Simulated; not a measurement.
# Magnetic transition of RbMnF₃ from computed couplings

RbMnF₃, cubic, space group Pm3̄m (No. 221), with a = 4.232 Å. Exchange couplings were calculated with the PBEsol+U functional (a plane-wave cutoff of 420 eV and 3 × 6 × 6 k-points for the magnetic cell of 10 atoms), with U = 4 eV on Mn d, in the antiferromagnetic state. A classical Heisenberg model with these couplings (pairs out to 6.0 Å, 768 spins in a periodic cell) was then sampled by Monte Carlo. The order parameter is 1 when all spins follow the pattern of the state that the couplings come from.

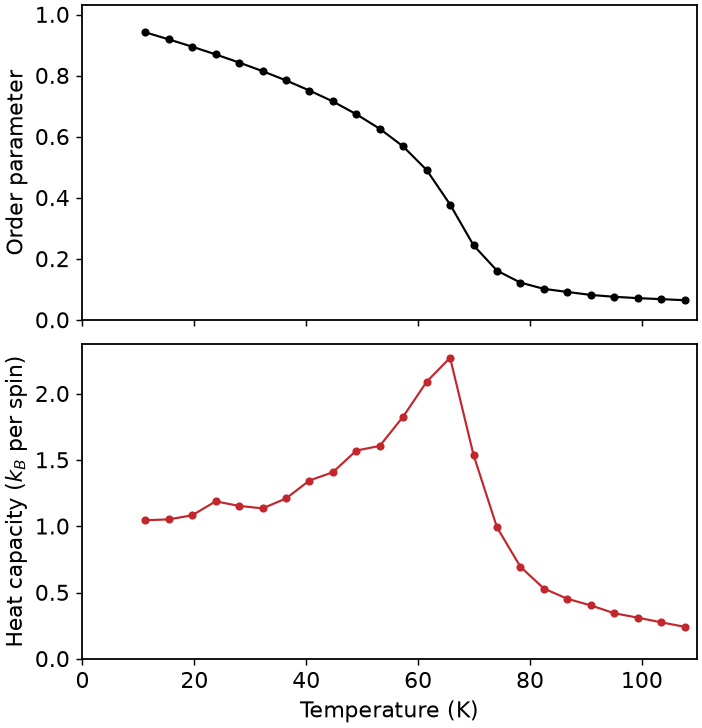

**At what temperature does the order melt in this model?** The heat capacity is highest at 66 K, and the order parameter falls through one half at 61 K.

**Mean-field theory with the same couplings gives 94 K. How far is that from the simulation, and why?** It lies 42 % above the peak. Mean-field theory leaves out fluctuations; the small cell also moves the peak down by a few per cent.

The heat capacity tends to about 1 k_B per spin at low temperature, as it must for classical spins; real, quantum spins freeze out and it goes to zero. The measured Néel temperature is about 83.5 K (arXiv:2110.13026); the peak computed here lies 21 % below it. The cell is a computed one from the Materials Project, not a measured one.

Run time: 46 s on 4 threads of Intel Xeon Platinum 8488C (Sapphire Rapids), shared host (SCF, exchange couplings and bands, from a saved state, PBEsol+U, spin-polarised, RbMnF3, 10 atoms, k-mesh 3×6×6, cutoff 420 eV). The earlier runs whose files it reads are not counted.
